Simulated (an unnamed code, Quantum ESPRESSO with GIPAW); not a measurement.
# SrAl2B2O7: from the crystal structure to its NMR spectrum

Aim: the magnetic shielding tensor of every site in SrAl2B2O7 and the field gradients at its nuclei.

Calculated with Quantum ESPRESSO with GIPAW 8.0dev (patched build); DFT, PBEsol, plane-wave PAW (pslibrary 1.0.0 recipes), scalar-relativistic, GIPAW; a patched development version of the program.

## Step 1: Set-up

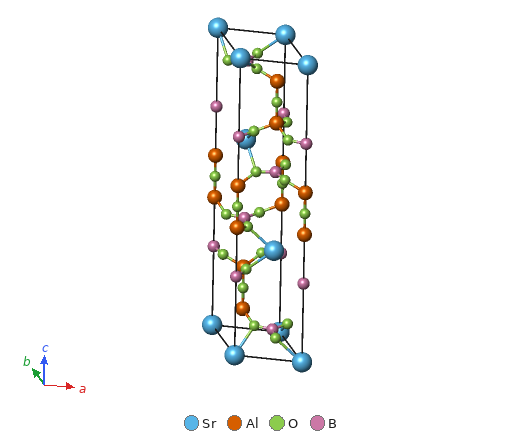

The starting structure, seen slightly off an axis (strontium blue, aluminium orange, oxygen green, boron pink). This picture shows the conventional cell, with its axes. Bonds to atoms that aren't drawn are left out. Some periodic images of atoms are drawn too.

Coordinates:

```cif
data_structure
_symmetry_space_group_name_H-M 'R32:H'
_symmetry_Int_Tables_number 155
_cell_length_a 4.9036
_cell_length_b 4.9036
_cell_length_c 23.9346
_cell_angle_alpha 90.000
_cell_angle_beta 90.000
_cell_angle_gamma 120.000
_cell_volume 498.42
loop_
_atom_site_label
_atom_site_type_symbol
_atom_site_symmetry_multiplicity
_atom_site_Wyckoff_symbol
_atom_site_fract_x
_atom_site_fract_y
_atom_site_fract_z
_atom_site_occupancy
Sr1 Sr 3 a 0.00000 0.00000 0.00000 1
Al1 Al 6 c 0.66667 0.33333 0.76297 1
O1 O 18 f 0.94373 0.69297 0.73577 1
O2 O 3 b 0.66667 0.33333 0.83333 1
B1 B 6 c 0.33333 0.66667 0.93140 1
```

The cell is an entry of the Crystallography Open Database; it need not be the form that is stable at ambient conditions.

## Step 2: Ground state

First the ground state. The response equations take the occupied wavefunctions as exact, so conv_thr is set much tighter than for an energy. No empty states are asked for: the response is solved without them. The mesh has a spacing of 0.38 Å⁻¹ at most. The PAW files were made with ld1.x from the pslibrary 1.0.0 recipes, with GIPAW reconstruction switched on.

scf.in reads:

```
&control
  calculation = 'scf'
  prefix = 'x'
  outdir = './tmp/'
  pseudo_dir = './'
/
&system
  ibrav = 0
  nat = 12
  ntyp = 4
  ecutwfc = 55
  ecutrho = 330
  nbnd = 32
/
&electrons
  conv_thr = 1.0d-10
  mixing_beta = 0.7
  electron_maxstep = 100
/
ATOMIC_SPECIES
  Sr 87.620 Sr.pbesol-spn-kjpaw_psl.1.0.0-gipaw.UPF
  Al 26.982 Al.pbesol-n-kjpaw_psl.1.0.0-gipaw.UPF
  O 15.999 O.pbesol-n-kjpaw_psl.1.0.0-gipaw.UPF
  B 10.810 B.pbesol-n-kjpaw_psl.1.0.0-gipaw.UPF
CELL_PARAMETERS angstrom
  2.45181500 1.41555605 7.97819667
  -2.45181500 1.41555605 7.97819667
  0.00000000 -2.83111210 7.97819667
ATOMIC_POSITIONS crystal
  Sr 0.00000000 0.00000000 0.00000000
  Al 0.42963333 0.42963333 0.42963333
  Al 0.57036667 0.57036667 0.57036667
  O 0.67950000 0.48500000 0.04280000
  O 0.04280000 0.67950000 0.48500000
  O 0.48500000 0.04280000 0.67950000
  O 0.95720000 0.51500000 0.32050000
  O 0.51500000 0.32050000 0.95720000
  O 0.32050000 0.95720000 0.51500000
  O 0.50000000 0.50000000 0.50000000
  B 0.26473333 0.26473333 0.26473333
  B 0.73526667 0.73526667 0.73526667
K_POINTS automatic
  4 4 4 0 0 0
```

Started as:

```
mpirun -np 4 pw.x -nk 4 -in scf.in > scf.out
```

The log of the run:

```text
using ibrav=0 with symmetry is DISCOURAGED, use correct ibrav instead

     bravais-lattice index     =            0
     lattice parameter (alat)  =      15.9977  a.u.
     unit-cell volume          =    1121.1594 (a.u.)^3
     number of atoms/cell      =           12
     number of atomic types    =            4
     number of electrons       =        64.00
     number of Kohn-Sham states=           32
     kinetic-energy cutoff     =      55.0000  Ry
     charge density cutoff     =     330.0000  Ry
     scf convergence threshold =      1.0E-10
     mixing beta               =       0.7000
     number of iterations used =            8  plain     mixing
     Exchange-correlation= SLA-PW-PSX-PSC
                           (   1   4  10   8   0   0   0)
[...]
Sr               10.00    87.62000     Sr( 1.00)
     Al                3.00    26.98200     Al( 1.00)
     O                 6.00    15.99900     O ( 1.00)
     B                 3.00    10.81000     B ( 1.00)

      6 Sym. Ops. (no inversion) found
[...]
number of k points=    13
[...]
Dense  grid:   113625 G-vectors     FFT dimensions: (  96,  96,  96)

     Smooth grid:    61763 G-vectors     FFT dimensions: (  75,  75,  75)

     Check: negative core charge=   -0.000003

     Initial potential from superposition of free atoms

     starting charge      63.9880, renormalised to      64.0000
     Starting wfcs are   52 randomized atomic wfcs

     Self-consistent Calculation

     iteration #  1     ecut=    55.00 Ry     beta= 0.70
     Davidson diagonalization with overlap
     ethr =  1.00E-02,  avg # of iterations =  2.0

     total energy              =    -643.45814973 Ry
     estimated scf accuracy    <       3.26294060 Ry

     iteration #  2     ecut=    55.00 Ry     beta= 0.70
     Davidson diagonalization with overlap
     ethr =  5.10E-03,  avg # of iterations =  6.4

     negative rho (up, down):  2.251E-05 0.000E+00

     total energy              =    -645.02962581 Ry
     estimated scf accuracy    <       1.39081150 Ry

     iteration #  3     ecut=    55.00 Ry     beta= 0.70
     Davidson diagonalization with overlap
     ethr =  2.17E-03,  avg # of iterations =  4.5

     negative rho (up, down):  1.210E-05 0.000E+00

     total energy              =    -645.31582118 Ry
     estimated scf accuracy    <       0.30583287 Ry

[...]
negative rho (up, down):  7.948E-06 0.000E+00

[...]
total energy              =    -645.41495390 Ry
[...]
iteration # 27     ecut=    55.00 Ry     beta= 0.70
     Davidson diagonalization with overlap
     ethr =  3.07E-13,  avg # of iterations =  4.5

     negative rho (up, down):  2.947E-05 0.000E+00

     total energy              =    -645.41495390 Ry
     estimated scf accuracy    <          1.0E-10 Ry

     iteration # 28     ecut=    55.00 Ry     beta= 0.70
     Davidson diagonalization with overlap
     ethr =  1.60E-13,  avg # of iterations =  2.9

     negative rho (up, down):  2.947E-05 0.000E+00

     End of self-consistent calculation
     [one-electron energies left out]

!    total energy              =    -645.41495390 Ry
     total all-electron energy =     -8475.229963 Ry
     estimated scf accuracy    <          6.8E-11 Ry

     The total energy is the sum of the following terms:
     one-electron contribution =    -175.82220320 Ry
     hartree contribution      =     121.32355771 Ry
     xc contribution           =     -81.78915265 Ry
     ewald contribution        =    -179.59861768 Ry
     one-center paw contrib.   =    -329.52853807 Ry

     convergence has been achieved in  28 iterations
[...]
JOB DONE.
```

Elapsed: 3.3 min, on 4 MPI ranks of Arm Neoverse V2, shared host; peak memory 1.2 GiB.

It converged in 28 cycles to an estimated accuracy of 7e-11 Ry, on 13 irreducible k-points.

## Step 3: GIPAW: job nmr

A uniform field breaks periodicity, so gipaw.x applies it as a wave of small q and takes the limit. It solves for the first-order states, builds the induced current and gets the field at each nucleus by Biot–Savart; the PAW spheres add what the smooth waves miss near the nuclei. pawproj makes the reconstruction use the PAW data sets' own projectors.

nmr.in reads:

```
&inputgipaw
  job = 'nmr'
  prefix = 'x'
  tmp_dir = './tmp/'
  restart_mode = 'from_scratch'
  verbosity = 'low'
  q_gipaw = 0.01
  spline_ps = .true.
  conv_threshold = 1.0d-14
  use_nmr_macroscopic_shape = .false.
  pawproj(1) = .true.
  pawproj(2) = .true.
  pawproj(3) = .true.
  pawproj(4) = .true.
/
```

Started as:

```
mpirun -np 4 gipaw.x -in nmr.in > nmr.out
```

The log of the run:

```text
[banner, memory and clock lines left out]
[a note of our patched build left out]

     Parallelizing q-star over 1 images

     IMPORTANT: XC functional enforced from input :
     Exchange-correlation= PBESOL
                           (   1   4  10   8   0   0   0)
     Any further DFT definition will be discarded
     Please, verify this is what you really want

     Check: negative core charge=   -0.000003

     negative rho (up, down):  2.947E-05 0.000E+00
[...]
projs nearly linearly dependent: l=0  n1,n2= 1, 2  s=  0.99265140
[...]
WARNING: some symmetry operations do not permute x, y and z, so the susceptibility and the shape term are
     wrong: all shieldings move alike (in wurtzite BN nosym gave 13 and 6 ppm more at 3 and 6 points an axis).
     Run pw.x with nosym, and raise the mesh until the susceptibility stays

     alpha_pv=     66.0347 eV

     spline_ps is .false., expect some extrapolation errors

     q-space interpolation up to    66.00 Rydberg

     GIPAW job: nmr
     NMR macroscopic correction: no
[...]
Computing the magnetic susceptibility     isolve=0    ethr=  0.1000E-13
     Starting from scratch
     k-point #    1 of    13      pool #  1    cpu time:       1.6
[...]
End of magnetic susceptibility calculation

     f-sum rule (1st term):
           -62.0136          0.0000         -0.0000
             0.0000        -62.0136          0.0000
             0.0000         -0.0000        -62.0040

     f-sum rule (2nd term):
            -1.2299         -0.0000          0.0000
            -0.0000         -1.2299          0.0000
             0.0000          0.0000         -1.2379

     f-sum rule (should be   -63.2388):
           -63.2435          0.0000         -0.0000
             0.0000        -63.2435          0.0000
             0.0000         -0.0000        -63.2419

[... susceptibilities left out ...]
     Contributions to the NMR chemical shifts: -------------------------------

     Macroscopic shape contribution in ppm:                    0.00
             0.0000          0.0000          0.0000
             0.0000          0.0000          0.0000
             0.0000          0.0000          0.0000

     Core contribution in ppm:

     Atom  1  Sr  pos: (  0.000000  0.000000  0.000000)  core sigma:        3439.71
     Atom  2  Al  pos: ( -0.000000 -0.000000  1.214688)  core sigma:         765.91
     Atom  3  Al  pos: ( -0.000000 -0.000000  1.612579)  core sigma:         765.91
     Atom  4  O   pos: (  0.056331  0.180405  1.137787)  core sigma:         270.50
     Atom  5  O   pos: ( -0.184401 -0.041418  1.137787)  core sigma:         270.50
     Atom  6  O   pos: (  0.128070 -0.138987  1.137787)  core sigma:         270.50
     Atom  7  O   pos: (  0.128070  0.138987  1.689481)  core sigma:         270.50
     Atom  8  O   pos: (  0.056331 -0.180405  1.689481)  core sigma:         270.50
     Atom  9  O   pos: ( -0.184401  0.041418  1.689481)  core sigma:         270.50
     Atom 10  O   pos: (  0.000000  0.000000  1.413634)  core sigma:         270.50
     Atom 11  B   pos: (  0.000000 -0.000000  0.748472)  core sigma:         164.77
     Atom 12  B   pos: (  0.000000  0.000000  2.078796)  core sigma:         164.77

     Bare contribution in ppm:

     Atom  1  Sr  pos: (  0.000000  0.000000  0.000000)  bare sigma:         106.54
[...]
Atom  2  Al  pos: ( -0.000000 -0.000000  1.214688)  bare sigma:         -18.56
[...]
Atom  3  Al  pos: ( -0.000000 -0.000000  1.612579)  bare sigma:         -18.56
[...]
Atom  4  O   pos: (  0.056331  0.180405  1.137787)  bare sigma:          42.20
[...]
Atom  5  O   pos: ( -0.184401 -0.041418  1.137787)  bare sigma:          42.20
[...]
Atom  6  O   pos: (  0.128070 -0.138987  1.137787)  bare sigma:          42.20
[...]
Atom  7  O   pos: (  0.128070  0.138987  1.689481)  bare sigma:          42.20
[...]
Atom  8  O   pos: (  0.056331 -0.180405  1.689481)  bare sigma:          42.20
[...]
Atom  9  O   pos: ( -0.184401  0.041418  1.689481)  bare sigma:          42.20
[...]
Atom 10  O   pos: (  0.000000  0.000000  1.413634)  bare sigma:          72.18
[...]
Atom 11  B   pos: (  0.000000 -0.000000  0.748472)  bare sigma:         -55.45
[...]
Atom 12  B   pos: (  0.000000  0.000000  2.078796)  bare sigma:         -55.45
[...]
Diamagnetic contribution in ppm:

     Atom  1  Sr  pos: (  0.000000  0.000000  0.000000)  dia sigma:         -26.18
[...]
Atom  2  Al  pos: ( -0.000000 -0.000000  1.214688)  dia sigma:           2.66
[...]
Atom  3  Al  pos: ( -0.000000 -0.000000  1.612579)  dia sigma:           2.66
[...]
Atom  4  O   pos: (  0.056331  0.180405  1.137787)  dia sigma:          18.32
[...]
Atom  5  O   pos: ( -0.184401 -0.041418  1.137787)  dia sigma:          18.32
[...]
Atom  6  O   pos: (  0.128070 -0.138987  1.137787)  dia sigma:          18.32
[...]
Atom  3  Al  pos: ( -0.000000 -0.000000  1.612579)  para sigma:        -259.91
[...]
Atom  4  O   pos: (  0.056331  0.180405  1.137787)  para sigma:          28.37
[...]
Atom  5  O   pos: ( -0.184401 -0.041418  1.137787)  para sigma:          28.37
[...]
Atom  6  O   pos: (  0.128070 -0.138987  1.137787)  para sigma:          28.37
[...]
Atom  7  O   pos: (  0.128070  0.138987  1.689481)  para sigma:          28.37
[...]
Atom  8  O   pos: (  0.056331 -0.180405  1.689481)  para sigma:          28.37
[...]
Atom  9  O   pos: ( -0.184401  0.041418  1.689481)  para sigma:          28.37
[...]
Atom 10  O   pos: (  0.000000  0.000000  1.413634)  para sigma:          98.62
[...]
Atom 11  B   pos: (  0.000000 -0.000000  0.748472)  para sigma:         -37.63
[...]
Atom 12  B   pos: (  0.000000  0.000000  2.078796)  para sigma:         -37.63
[...]
Paramagnetic US occ-occ contribution in ppm:

     Atom  1  Sr  pos: (  0.000000  0.000000  0.000000)  para_oo sigma:          -2.79
[...]
Atom  2  Al  pos: ( -0.000000 -0.000000  1.214688)  para_oo sigma:          -2.59
[...]
Atom  3  Al  pos: ( -0.000000 -0.000000  1.612579)  para_oo sigma:          -2.59
[...]
Atom  4  O   pos: (  0.056331  0.180405  1.137787)  para_oo sigma:          -0.71
[...]
Atom  5  O   pos: ( -0.184401 -0.041418  1.137787)  para_oo sigma:          -0.71
[...]
Atom  6  O   pos: (  0.128070 -0.138987  1.137787)  para_oo sigma:          -0.71
[...]
Atom  7  O   pos: (  0.128070  0.138987  1.689481)  para_oo sigma:          -0.71
[...]
Atom  8  O   pos: (  0.056331 -0.180405  1.689481)  para_oo sigma:          -0.71
[...]
Atom  9  O   pos: ( -0.184401  0.041418  1.689481)  para_oo sigma:          -0.71
[...]
Atom 10  O   pos: (  0.000000  0.000000  1.413634)  para_oo sigma:          -1.07
[...]
Atom 11  B   pos: (  0.000000 -0.000000  0.748472)  para_oo sigma:          -0.23
[...]
Atom 12  B   pos: (  0.000000  0.000000  2.078796)  para_oo sigma:          -0.23
[...]
Paramagnetic US L_R Q_R contribution in ppm:

     Atom  1  Sr  pos: (  0.000000  0.000000  0.000000)  para_lq sigma:         800.66
[...]
Atom  2  Al  pos: ( -0.000000 -0.000000  1.214688)  para_lq sigma:          -1.55
[...]
Atom  3  Al  pos: ( -0.000000 -0.000000  1.612579)  para_lq sigma:          -1.55
[...]
Atom  4  O   pos: (  0.056331  0.180405  1.137787)  para_lq sigma:        -205.56
[...]
Atom  5  O   pos: ( -0.184401 -0.041418  1.137787)  para_lq sigma:        -205.56
[...]
Atom  6  O   pos: (  0.128070 -0.138987  1.137787)  para_lq sigma:        -205.56
[...]
Atom  7  O   pos: (  0.128070  0.138987  1.689481)  para_lq sigma:        -205.56
[...]
Atom  8  O   pos: (  0.056331 -0.180405  1.689481)  para_lq sigma:        -205.56
[...]
Atom  9  O   pos: ( -0.184401  0.041418  1.689481)  para_lq sigma:        -205.56
[...]
Atom 10  O   pos: (  0.000000  0.000000  1.413634)  para_lq sigma:        -207.47
[...]
Atom 11  B   pos: (  0.000000 -0.000000  0.748472)  para_lq sigma:          -4.22
[...]
Atom 12  B   pos: (  0.000000  0.000000  2.078796)  para_lq sigma:          -4.22
[...]
Total NMR chemical shifts in ppm: ---------------------------------------
     (adopting the Simpson convention for anisotropy and asymmetry)-----------

     Atom  1  Sr  pos: (  0.000000  0.000000  0.000000)  Total sigma:        2910.48
          2898.7367         -0.0000         -0.0000
             0.0000       2898.7367         -0.0000
            -0.0000         -0.0000       2933.9559

     Sr      1    anisotropy:     35.22    eta:    0.0000
[...]
Atom  2  Al  pos: ( -0.000000 -0.000000  1.214688)  Total sigma:         485.96
           469.0674         -9.5612         -0.0000
             9.5612        469.0674         -0.0000
            -0.0000         -0.0000        519.7366

     Al      2    anisotropy:     50.67    eta:    0.0000
[...]
Atom  3  Al  pos: ( -0.000000 -0.000000  1.612579)  Total sigma:         485.96
[... its tensor is left out ...]
     Atom  4  O   pos: (  0.056331  0.180405  1.137787)  Total sigma:         153.11
            97.4314        -28.8058         -0.5012
           -24.6942        145.0221         -5.2622
           -12.2284          4.0368        216.8761

     O       4    anisotropy:   -101.95    eta:    0.8867
[...]
Atom  5  O   pos: ( -0.184401 -0.041418  1.137787)  Total sigma:         153.11
[... its tensor is left out ...]
     Atom  6  O   pos: (  0.128070 -0.138987  1.137787)  Total sigma:         153.11
[... its tensor is left out ...]
     Atom  7  O   pos: (  0.128070  0.138987  1.689481)  Total sigma:         153.11
[... its tensor is left out ...]
     Atom  8  O   pos: (  0.056331 -0.180405  1.689481)  Total sigma:         153.11
[... its tensor is left out ...]
     Atom  9  O   pos: ( -0.184401  0.041418  1.689481)  Total sigma:         153.11
[... its tensor is left out ...]
     Atom 10  O   pos: (  0.000000  0.000000  1.413634)  Total sigma:         251.00
           221.3020          0.0000         -0.0000
            -0.0000        221.3020         -0.0000
             0.0000         -0.0000        310.3890

     O      10    anisotropy:     89.09    eta:    0.0000
[...]
Atom 11  B   pos: (  0.000000 -0.000000  0.748472)  Total sigma:          70.41
            70.5907         -3.3346          0.0000
             3.3346         70.5907         -0.0000
             0.0000         -0.0000         70.0355

     B      11    anisotropy:     -0.56    eta:    0.0000
[...]
Atom 12  B   pos: (  0.000000  0.000000  2.078796)  Total sigma:          70.41
[... its tensor is left out ...]
```

Wall time 26 min (4 MPI ranks); peak memory 1 GiB; 1.7 h of CPU time.

[end of part 1 of 2]

[Banner, clock, file and message-heading lines were taken out of the pw.x and gipaw.x logs.]

[Logs are printed without paths, hosts, clocks, repeated set-up lines and the standing remarks that a program may print on its own settings, such as how far it seeks lower states.]

[Hosts, paths, dates, database ids (printed as entryN), source tags and the programs' standing remarks are cut or masked in the printed files.]

[Where no reference line passes its bar on scatter, no shift is given, so a measured shift of this compound may stand uncompared.]
